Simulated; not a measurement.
# The substitutional impurity P_Al in Al2O3 (R-3c) at charge +1

One charge state (+1) of a substitutional impurity in Al2O3 (R-3c), run in a cell of 80 host atoms with 1 Al taken out and 1 P put in.

Calculated with an electronic-structure code; plane-wave PAW DFT, PBEsol; relaxation and single points of a defect supercell at fixed charge in a uniform background.

### 1. The structure

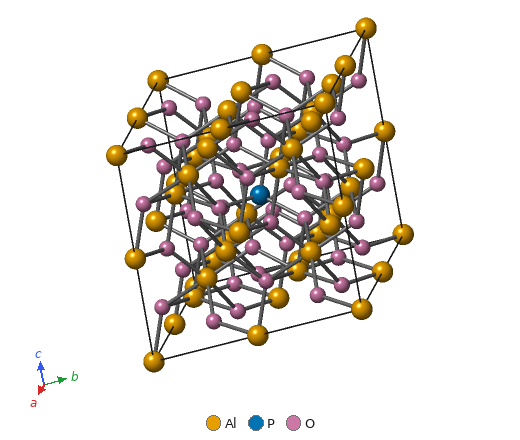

The cell as given, slightly off an axis (aluminium orange, phosphorus blue, oxygen pink). Bonds to atoms that aren't drawn are left out. Some periodic images of atoms are drawn too.

The cell holds 80 atoms: 31 Al, 1 P and 48 O. Its edges and angles: a = 10.278 Å, b = 10.278 Å, c = 10.278 Å, α = 55.3°, β = 55.3°, γ = 55.3°. It derives from Al2O3 (space group R-3c). Nearest the centre at fractional (0.426, 0.426, 0.426): P2 at 0.00 Å, O49 at 1.86 Å, O20 at 1.86 Å, O26 at 1.86 Å, O47 at 1.97 Å, O25 at 1.97 Å, O18 at 1.97 Å, Al1 at 2.66 Å. The cell carries charge +1.

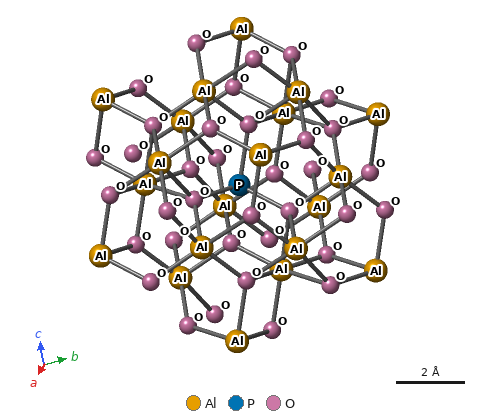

The atoms within 5 Å of the centre.

Structure file:

```xyz
80
Lattice="4.7733 2.7559 8.6752 -4.7733 2.7559 8.6752 0.0000 -5.5117 8.6752" Properties=species:S:1:pos:R:3 pbc="T T T"
Al    0.0000    0.0000    8.4317
P     0.0000    0.0000   11.0876
Al    0.0000    0.0000    1.9253
Al    0.0000    0.0000    4.5811
O     0.9268   -1.3779    5.4220
O     1.6567    0.1137    7.5908
O    -1.6567   -0.1137    5.4220
O     0.7299    1.4916    5.4220
O    -0.7299   -1.4916    7.5908
O    -0.9268    1.3779    7.5908
Al    0.0000   -2.7559   12.7694
Al    0.0000   -2.7559   15.4252
Al    0.0000   -2.7559    6.2629
Al    0.0000   -2.7559    8.9188
O     0.9268   -4.1338    9.7597
O     1.6567   -2.6422   11.9285
O    -1.6567   -2.8696    9.7597
O     0.7299   -1.2642    9.7597
O    -0.7299   -4.2475   11.9285
O    -0.9268   -1.3779   11.9285
Al   -2.3867    1.3779   12.7694
Al   -2.3867    1.3779   15.4252
Al   -2.3867    1.3779    6.2629
Al   -2.3867    1.3779    8.9188
O    -1.4598    0.0000    9.7597
O    -0.7299    1.4916   11.9285
O    -4.0434    1.2642    9.7597
O    -1.6567    2.8696    9.7597
O    -3.1166   -0.1137   11.9285
O    -3.3135    2.7559   11.9285
Al   -2.3867   -1.3779   17.1070
Al   -2.3867   -1.3779   19.7628
Al   -2.3867   -1.3779   10.6005
Al   -2.3867   -1.3779   13.2564
O    -1.4598   -2.7559   14.0973
O    -0.7299   -1.2642   16.2661
O    -4.0434   -1.4916   14.0973
O    -1.6567    0.1137   14.0973
O    -3.1166   -2.8696   16.2661
O    -3.3135    0.0000   16.2661
Al    2.3867    1.3779   12.7694
Al    2.3867    1.3779   15.4252
Al    2.3867    1.3779    6.2629
Al    2.3867    1.3779    8.9188
O     3.3135    0.0000    9.7597
O     4.0434    1.4916   11.9285
O     0.7299    1.2642    9.7597
O     3.1166    2.8696    9.7597
O     1.6567   -0.1137   11.9285
O     1.4598    2.7559   11.9285
Al    2.3867   -1.3779   17.1070
Al    2.3867   -1.3779   19.7628
Al    2.3867   -1.3779   10.6005
Al    2.3867   -1.3779   13.2564
O     3.3135   -2.7559   14.0973
O     4.0434   -1.2642   16.2661
O     0.7299   -1.4916   14.0973
O     3.1166    0.1137   14.0973
O     1.6567   -2.8696   16.2661
O     1.4598    0.0000   16.2661
Al    0.0000    2.7559   17.1070
Al    0.0000    2.7559   19.7628
Al    0.0000    2.7559   10.6005
Al    0.0000    2.7559   13.2564
O     0.9268    1.3779   14.0973
O     1.6567    2.8696   16.2661
O    -1.6567    2.6422   14.0973
O     0.7299    4.2475   14.0973
O    -0.7299    1.2642   16.2661
O    -0.9268    4.1338   16.2661
Al    0.0000    0.0000   21.4446
Al    0.0000    0.0000   24.1004
Al    0.0000    0.0000   14.9382
Al    0.0000    0.0000   17.5940
O     0.9268   -1.3779   18.4349
O     1.6567    0.1137   20.6037
O    -1.6567   -0.1137   18.4349
O     0.7299    1.4916   18.4349
O    -0.7299   -1.4916   20.6037
O    -0.9268    1.3779   20.6037
```

The host's dielectric constants go in as inputs: (3.29, 3.29, 3.26) for the electrons alone, (9.66, 9.66, 11.75) with the ions, from a response run on this crystal (DFPT, PBEsol) at that run's own cell.

The cell's shortest repeat is 9.5 Å.

The run is spin-polarised, with the moment locked to 1 μB.

### 2. Relaxation, PBEsol

Each atom starts 0.05 Å or so off its site in a random direction: a symmetric start keeps its symmetry, and would miss off-centre moves and Jahn–Teller distortions. Forces are taken at one point at (¼, ¼, ¼). The cell holds 1 electron fewer than the neutral one, with a uniform background that keeps it neutral on the whole. The electron count is odd, so at least one spin is unpaired; this run locks the moment at 1 μB.

File qp1_M1.relax/input.yaml:

```yaml
crystal:
  lattice:
    - [2.38665266, 1.37793456, 4.33762254]
    - [-2.38665266, 1.37793456, 4.33762254]
    - [0.0, -2.75586912, 4.33762254]
  atoms:
    - { symbol: Al, position: [0.6479532, 0.6479532, 0.6479532] }
    - { symbol: Al, position: [0.8520468, 0.8520468, 0.8520468] }
    - { symbol: Al, position: [0.1479532, 0.1479532, 0.1479532] }
    - { symbol: Al, position: [0.3520468, 0.3520468, 0.3520468] }
    - { symbol: O, position: [0.44416831, 0.05583169, 0.75] }
    - { symbol: O, position: [0.94416831, 0.25, 0.55583169] }
    - { symbol: O, position: [0.05583169, 0.75, 0.44416831] }
    - { symbol: O, position: [0.75, 0.44416831, 0.05583169] }
    - { symbol: O, position: [0.25, 0.55583169, 0.94416831] }
    - { symbol: O, position: [0.55583169, 0.94416831, 0.25] }
  supercell: [2, 2, 2]
  defects: [{ substitution: { at: 1, symbol: P } }]
total_charge: 1
basis:
  ecutwfc: 420
  xc_grid: 2
hamiltonian:
  xc: pbesol
  pseudopotentials: { kind: paw, paw: { folder: soft_1 }, xc_functional: pbe }
kpoints:
  mp_grid: { grid: [1, 1, 1], shift: [0.25, 0.25, 0.25] }
magnetization:
  spin_polarized: true
  initial_magnetization: 1
  spin_locking: { lock_magnetization: hard }
scf:
  occupations: { method: fixed }
  max_iter: 80
output:
  forces: true
  charged_corrections: { epsilon: [3.29, 3.29, 3.26], static_epsilon: [9.66, 9.66, 11.75] }
relax:
  f_tol: 0.02
  max_steps: 80
  random_displacement: { amplitude: 0.05, seed: 5972 }
checkpoint:
  write: "../qp1_M1.relax.run"
  compress: false
  write_wavefunctions: true
  write_every: 100000
```

Run with:

```bash
> dft run input.yaml --threads 4 --pin off --max-ram 7536MiB --backend cpu --events-out ev --progress --plain --runs-dir out
```

Numbers of over 12 decimals in the logs are rounded to 6 here.

The log of the run:

```text
[... repeated set-up lines and file paths are left out, and long positions are rounded to six places ...]
Engine: dft, aarch64-unknown-linux-gnu
Pseudopotentials: kind: paw
Pseudopotential: Al, paw, valence charge 3, recommended cutoff 420 eV (normal), soft_1/Al.paw
Pseudopotential: P, paw, valence charge 5, recommended cutoff 420 eV (normal), soft_1/P.paw
Pseudopotential: O, paw, valence charge 6, recommended cutoff 420 eV (normal), soft_1/O.paw
Functional definition: PBEsol
  exchange = pbesol_x
  correlation = pbesol_c
Crystal: 80 atoms, lattice volume = 684.717 Å³
Basis set: ecut = 420 eV, 13355 PW (Γ), exchange–correlation on 144×144×144 points (8 copies of the dense FFT grid, shifted against one another)
Bands: 273, of which v1, the nominal top of the filled ones, is band 193 counted from 1 (192 counted from 0)
Symmetry: 1 space group operations
k-points: 1
Non-local potential: Al, projectors of the file, l = 0: 2, l = 1: 2, l = 2: 1
Non-local potential: P, projectors of the file, l = 0: 2, l = 1: 2, l = 2: 1
Non-local potential: O, projectors of the file, l = 0: 2, l = 1: 2, l = 2: 1
PAW form: soft (Blöchl's): semilocal exchange-correlation on the pseudo side does not see the compensation charge
PAW frozen core: Al, regenerated for the run's functional, and the local potential with it (the file was generated under x = pbe(κ = 0.804, μ = 0.219515), c = pbe(β = 0.066725))
PAW frozen core: P, regenerated for the run's functional, and the local potential with it (the file was generated under x = pbe(κ = 0.804, μ = 0.219515), c = pbe(β = 0.066725))
PAW frozen core: O, regenerated for the run's functional, and the local potential with it (the file was generated under x = pbe(κ = 0.804, μ = 0.219515), c = pbe(β = 0.066725))
PAW one-centre angular grid: Al, 110 points (default); XC on 64 Gauss nodes
PAW one-centre angular grid: P, 110 points (default); XC on 64 Gauss nodes
PAW one-centre angular grid: O, 110 points (default); XC on 64 Gauss nodes
Initial density: superposition of atomic densities (chi_scale 0.1, normalization cell, long waves kept (reshape's long-wave potential 0.03 eV rms))
Starting moments: Σ|m| = 1 μB on 80 of 80 sites
Initial wavefunctions: pseudopotential atomic-orbital guess
Functional: x = pbesol(κ = 0.804, μ = 0.123457), c = pbesol(β = 0.046)
SCF iter   1: F=—  HF=-44077.578291 eV  |F-HF|=—  |Δ(HF+E_count)|=         —  Δρ=6.27e-2 (↑6.17e-2 ↓6.27e-2)  dr2=1.03e2  dr2_m=1.51e-1  M=1.000 μB ∫|m|=1.011 μB  β_m=0.30  ethr=3.10e-3  ⟨swp⟩=5.0  Hψ=1651  notcnv=0  defer=156
preconditioner: auto → Resta (q_TF=auto, 2.479 Å⁻¹)  ε∞=3.3  [insulator: Δε(μ)=2.153 eV  Ē_g=18.291 eV  n_scr=174 (ndim 8)  ℏωp=27.8 eV  f_vac=0.000  ε∞_Penn≈3.3]
spin=Collinear: Resta preconditioning applied to the charge; magnetization (m = ρ↑ − ρ↓) channel mixes plain (no charge-response kernel on spin).
SCF iter   2: F=—  HF=-44055.163942 eV  |F-HF|=—  |Δ(HF+E_count)|=    2.24e1  Δρ=3.01e-2 (↑2.93e-2 ↓3.01e-2)  dr2=2.50e1  dr2_m=8.10e-2  M=1.000 μB ∫|m|=1.018 μB  β_m=0.43  ethr=3.10e-3  ⟨swp⟩=2.5  Hψ=935  notcnv=0  defer=157
SCF iter   3: F=—  HF=-44048.470020 eV  |F-HF|=—  |Δ(HF+E_count)|=    6.69e0  Δρ=1.29e-2 (↑1.27e-2 ↓1.29e-2)  dr2=2.22e0  dr2_m=1.51e-2  M=1.000 μB ∫|m|=1.035 μB  β_m=0.69  ethr=3.10e-3  ⟨swp⟩=2.5  Hψ=851  notcnv=0  defer=157
SCF iter   4: F=—  HF=-44048.037732 eV  |F-HF|=—  |Δ(HF+E_count)|=   4.32e-1  Δρ=1.15e-3 (↑1.10e-3 ↓1.15e-3)  dr2=2.64e-2  dr2_m=7.80e-5  M=1.000 μB ∫|m|=1.069 μB  β_m=0.72  ethr=5.77e-4  ⟨swp⟩=3.0  Hψ=628  notcnv=0  defer=157
SCF iter   5: F=—  HF=-44048.042954 eV  |F-HF|=—  |Δ(HF+E_count)|=   5.22e-3  Δρ=4.98e-4 (↑4.98e-4 ↓4.77e-4)  dr2=4.29e-3  dr2_m=1.23e-5  M=1.000 μB ∫|m|=1.061 μB  β_m=0.74  ethr=6.86e-6  ⟨swp⟩=3.0  Hψ=789  notcnv=0  defer=157
SCF iter   6: F=—  HF=-44048.044262 eV  |F-HF|=—  |Δ(HF+E_count)|=   1.31e-3  Δρ=2.15e-4 (↑2.15e-4 ↓2.10e-4)  dr2=9.73e-4  dr2_m=3.17e-6  M=1.000 μB ∫|m|=1.061 μB  β_m=0.74  ethr=1.11e-6  ⟨swp⟩=2.0  Hψ=935  notcnv=0  defer=157
SCF iter   7: F=—  HF=-44048.044403 eV  |F-HF|=—  |Δ(HF+E_count)|=   1.41e-4  Δρ=5.65e-5 (↑5.26e-5 ↓5.65e-5)  dr2=7.49e-5  dr2_m=1.68e-7  M=1.000 μB ∫|m|=1.061 μB  β_m=0.80  ethr=2.53e-7  ⟨swp⟩=2.0  Hψ=782  notcnv=0  defer=157
SCF iter   8: F=—  HF=-44048.044434 eV  |F-HF|=—  |Δ(HF+E_count)|=   3.04e-5  Δρ=3.82e-5 (↑3.82e-5 ↓3.53e-5)  dr2=2.89e-5  dr2_m=7.97e-8  M=1.000 μB ∫|m|=1.061 μB  β_m=0.68  ethr=2.60e-9  ⟨swp⟩=4.5  Hψ=1610  notcnv=0
SCF iter   9: F=-44048.044430 eV  HF=-44048.044430 eV  |F-HF|=1.63e-7  |Δ(HF+E_count)|=   3.79e-6  Δρ=5.42e-6 (↑5.42e-6 ↓4.96e-6)  dr2=4.89e-7  dr2_m=5.64e-9  M=1.000 μB ∫|m|=1.061 μB  ethr=2.60e-9  ⟨swp⟩=2.5  Hψ=1539  notcnv=0
SCF 1 converged in 9 iterations: F = -44048.044430 eV  dr2 = 4.89e-7
  greatest PAW one-centre occupation: 0.943 electrons in one spin orbital (limit 2), on the P atom at site 1 (counted from 0), in its partial waves of l = 0
relax step   1: F+E_penalty+E_count = -44048.04443012 eV  Δ(F+E_penalty+E_count) = +0.000e0 eV  max|allowed force component| = 2.211e0 eV/Å  Δτ_max = 0.0000 Å  (9 SCF iters, dr2 threshold 1.00e-5 eV, accepted)
[... the SCF cycles and remarks between the steps are left out from here to the last step ...]
relax step   2: F+E_penalty+E_count = -44049.27997739 eV  Δ(F+E_penalty+E_count) = -1.236e0 eV  max|allowed force component| = 1.368e0 eV/Å  Δτ_max = 0.0452 Å  (5 SCF iters, dr2 threshold 1.00e-4 eV, accepted)
relax step   3: F+E_penalty+E_count = -44049.97561508 eV  Δ(F+E_penalty+E_count) = -6.956e-1 eV  max|allowed force component| = 3.616e-1 eV/Å  Δτ_max = 0.0420 Å  (5 SCF iters, dr2 threshold 1.00e-4 eV, accepted)
relax step   4: F+E_penalty+E_count = -44050.06423692 eV  Δ(F+E_penalty+E_count) = -8.862e-2 eV  max|allowed force component| = 2.525e-1 eV/Å  Δτ_max = 0.0197 Å  (5 SCF iters, dr2 threshold 9.13e-6 eV, accepted)
relax step   5: F+E_penalty+E_count = -44050.08747465 eV  Δ(F+E_penalty+E_count) = -2.324e-2 eV  max|allowed force component| = 2.929e-1 eV/Å  Δτ_max = 0.0143 Å  (5 SCF iters, dr2 threshold 4.45e-6 eV, accepted)
relax step   6: F+E_penalty+E_count = -44050.09471740 eV  Δ(F+E_penalty+E_count) = -7.243e-3 eV  max|allowed force component| = 2.994e-1 eV/Å  Δτ_max = 0.0094 Å  (4 SCF iters, dr2 threshold 4.18e-5 eV, accepted)
relax step   7: F+E_penalty+E_count = -44050.11748951 eV  Δ(F+E_penalty+E_count) = -2.277e-2 eV  max|allowed force component| = 2.815e-1 eV/Å  Δτ_max = 0.0324 Å  (5 SCF iters, dr2 threshold 8.96e-5 eV, accepted)
relax step   8: F+E_penalty+E_count = -44050.16138671 eV  Δ(F+E_penalty+E_count) = -4.390e-2 eV  max|allowed force component| = 3.428e-1 eV/Å  Δτ_max = 0.0469 Å  (5 SCF iters, dr2 threshold 7.00e-5 eV, accepted)
relax step   9: F+E_penalty+E_count = -44049.51176413 eV  Δ(F+E_penalty+E_count) = +6.496e-1 eV  max|allowed force component| = 4.835e0 eV/Å  Δτ_max = 0.1905 Å  (7 SCF iters, dr2 threshold 1.00e-4 eV, rejected (line search))
relax step  10: F+E_penalty+E_count = -44050.29353377 eV  Δ(F+E_penalty+E_count) = -1.321e-1 eV  max|allowed force component| = 3.506e-1 eV/Å  Δτ_max = 0.0953 Å  (9 SCF iters, accepted)
relax step  11: F+E_penalty+E_count = -44050.30389673 eV  Δ(F+E_penalty+E_count) = -1.036e-2 eV  max|allowed force component| = 9.017e-2 eV/Å  Δτ_max = 0.0271 Å  (5 SCF iters, dr2 threshold 1.00e-4 eV, accepted)
relax step  12: F+E_penalty+E_count = -44050.30430439 eV  Δ(F+E_penalty+E_count) = -4.077e-4 eV  max|allowed force component| = 5.082e-3 eV/Å  Δτ_max = 0.0046 Å  (5 SCF iters, dr2 threshold 5.38e-7 eV, accepted)
iter 1 solved again at ethr=2.65e-11 eV; its pass at ethr=3.10e-3 eV (dr2=1.02e-7 eV) is discarded
SCF iter   1: F=—  HF=-44050.304304 eV  |F-HF|=—  |Δ(HF+E_count)|=         —  Δρ=2.39e-6 (↑2.39e-6 ↓2.34e-6)  dr2=1.02e-7  dr2_m=1.00e-9  M=1.000 μB ∫|m|=1.051 μB  β_m=0.30  ethr=2.65e-11  ⟨swp⟩=1.0  Hψ=1242  notcnv=0  defer=157
SCF iter   2: F=-44050.304304 eV  HF=-44050.304304 eV  |F-HF|=7.41e-9  |Δ(HF+E_count)|=   1.91e-8  Δρ=1.06e-6 (↑1.06e-6 ↓1.00e-6)  dr2=2.00e-8  dr2_m=6.06e-10  M=1.000 μB ∫|m|=1.051 μB  ethr=2.60e-11  ⟨swp⟩=1.0  Hψ=1411  notcnv=0
SCF 13 converged in 2 iterations: F = -44050.304304 eV  dr2 = 2.00e-8
relax step  13: F+E_penalty+E_count = -44050.30430444 eV  Δ(F+E_penalty+E_count) = -4.614e-8 eV  max|allowed force component| = 5.113e-3 eV/Å  Δτ_max = 0.0000 Å  (2 SCF iters, accepted)
NSCF: frozen V_eff on 1 k-points
the band table was solved once a step of the walk had ended and its energy, with any forces and stress, was formed, with the checks that follow a solve (2779 applications of the Hamiltonian). They found nothing against the state; [...]
SCF converged after 2 iterations
Magnetization: 1.0000 μB (193.0000 up, 192.0000 down)
Absolute magnetization: 1.0533 μB (∫|ρ↑−ρ↓|, with the PAW one-centre terms)
Spin contamination: 0.0013 ħ² per cell (⟨S²⟩ above its minimum at these occupations)
Per-site moments (μB) at R_I (Å): [(-0.000498809, 0.778823), (0.190406, 0.690817), (0.000249505, 0.764791), [... 77 left out ...]
Free energy (F): -44050.304304 eV
Harris-Foulkes:  -44050.304304 eV  (|F-HF|=7.41e-9)
Internal energy: -44050.304304 eV  (E = F + TS)
E sigma→0 (E₀):  -44050.304304 eV
Fermi energy:    10.778022 (↑ 10.778022, ↓ 7.579498) eV
--- Per-component energies (eV) ---
  E_band       = 457.115322
  E_kinetic    = 9120.563538
  E_local      = -15716.503168  (includes V_loc(G=0)·N_el)
  E_nonlocal   = 2846.206492
  E_hartree    = 5932.501650
  E_xc         = -4703.630846
  E_vxc        = -5431.755414  (∫ρ·V_xc dr)
  E_paw        = -22262.213301  (= ΣΔE_a)
  E_vpaw       = -2226.439753  (= ΣTr[D̂ρ^β])
  E_aug_tail   = 0.038029  (compensation charges beyond the density's cutoff)
  E_ewald      = -19269.599925
  E_core_change = 2.333227  (= ΣΔE_core)
  E_smearing   = -0.000000  (= −TS)
  E_closure    = 0.000000  (closes the sum)
  E_deformation_potential = 18.550047  (in the stress; not in F)
  Σ components = -44050.304304   (vs F -44050.304304, Δ=0.00e0)
--- Forces (eV/Å), atoms counted from 1 ---
  atom   1  Al     0.00003010    -0.00001782    -0.00330045
  atom   2  P     -0.00042299    -0.00009065     0.00511312
  [... 15 atoms left out ...]
  atom  18  O     -0.00105313     0.00154141     0.00231807
  [... 1 atom left out ...]
  atom  20  O     -0.00074499    -0.00024098    -0.00136019
  [... 4 atoms left out ...]
  atom  25  O      0.00177235    -0.00024521     0.00169131
  atom  26  O      0.00045775    -0.00012974    -0.00159109
  [... 20 atoms left out ...]
  atom  47  O     -0.00057840    -0.00171614     0.00242121
  [... 1 atom left out ...]
  atom  49  O      0.00066698    -0.00040234    -0.00158896
  [... 3 atoms left out ...]
  atom  53  Al     0.00084141    -0.00092933    -0.00064032
  [... 9 atoms left out ...]
  atom  63  Al     0.00087929     0.00209477    -0.00047834
  [... 17 atoms left out ...]
  max |Σ_I F_I| component: 2.80e-6 eV/Å
--- Charged-cell corrections in eV (Makov–Payne, q = +1.000 e, ε = [9.660, 9.660, 11.750]) ---
  F (periodic)     = -44050.304304  (uncorrected; the corrections below are reported, never added to it)
  E_corr1          = +0.228800  (monopole, q²α_M/2ε̄L, of the cell on which ε is isotropic)
  F Makov-Payne    = -44050.075505  (F + E_corr1; no measured alignment; for a localised charge, not one spread in a band: unchecked)
  no potential alignment in this run, which stands beside a crystal: run the host's input off dft write-host-input, and read the two finished runs by dft place-levels (neither reads a slab, a wire or a sheet, whose cell leaves a vacuum)
--- Band table (eV) ---
  k-point 0 ↑: bands = ["-12.4275", "-11.2837", "-11.0075", "-11.0017", [... 265 left out ...] "20.4470", "20.5664", "20.5865", "20.6225"]
  k-point 0 ↓: bands = ["-12.3116", "-11.2712", "-10.9329", "-10.9261", [... 265 left out ...] "20.4708", "20.5828", "20.6063", "20.6299"]
--- Relaxed structure (13 steps of the walk, 12 accepted, 0 SCFs on fresh bases) ---
  F+E_penalty+E_count = -44050.30430444 eV   max|allowed force component| = 5.113e-3 eV/Å
  atoms:
    - { symbol: Al, position: [0.325941, 0.326096, 0.325368] }
    - { symbol: P, position: [0.432392, 0.432545, 0.431820] }
    [... 15 atoms left out ...]
    - { symbol: O, position: [0.375866, 0.210755, 0.530790] }
    [... 1 atom left out ...]
    - { symbol: O, position: [0.295120, 0.468115, 0.613498] }
    [... 4 atoms left out ...]
    - { symbol: O, position: [0.210605, 0.531521, 0.375293] }
    - { symbol: O, position: [0.467963, 0.614231, 0.294541] }
    [... 20 atoms left out ...]
    - { symbol: O, position: [0.531358, 0.376021, 0.210022] }
    [... 1 atom left out ...]
    - { symbol: O, position: [0.614069, 0.295277, 0.467394] }
    [... 3 atoms left out ...]
    - { symbol: Al, position: [0.570718, 0.068973, 0.577030] }
    [... 9 atoms left out ...]
    - { symbol: Al, position: [0.577590, 0.570875, 0.068254] }
    [... 17 atoms left out ...]
```

Elapsed: 3.2 min, on 4 threads of Arm Neoverse V1, shared host; peak memory 2.3 GiB; 12 min of CPU time.

(Part 1 of 2 ends here.)

[Logs are printed without paths, hosts, clocks, repeated set-up lines and the standing remarks that a program may print on its own settings, such as how far it seeks lower states.]

[Hosts, paths, dates, database ids (printed as entryN), source tags and the programs' standing remarks are cut or masked in the printed files.]

[A defect's name tells the site on which it was built; relaxed atoms can leave that site.]

[For some hosts the program warned that the k-mesh of the response run may be too coarse for force constants and the static dielectric constant; such warnings are not shown here.]
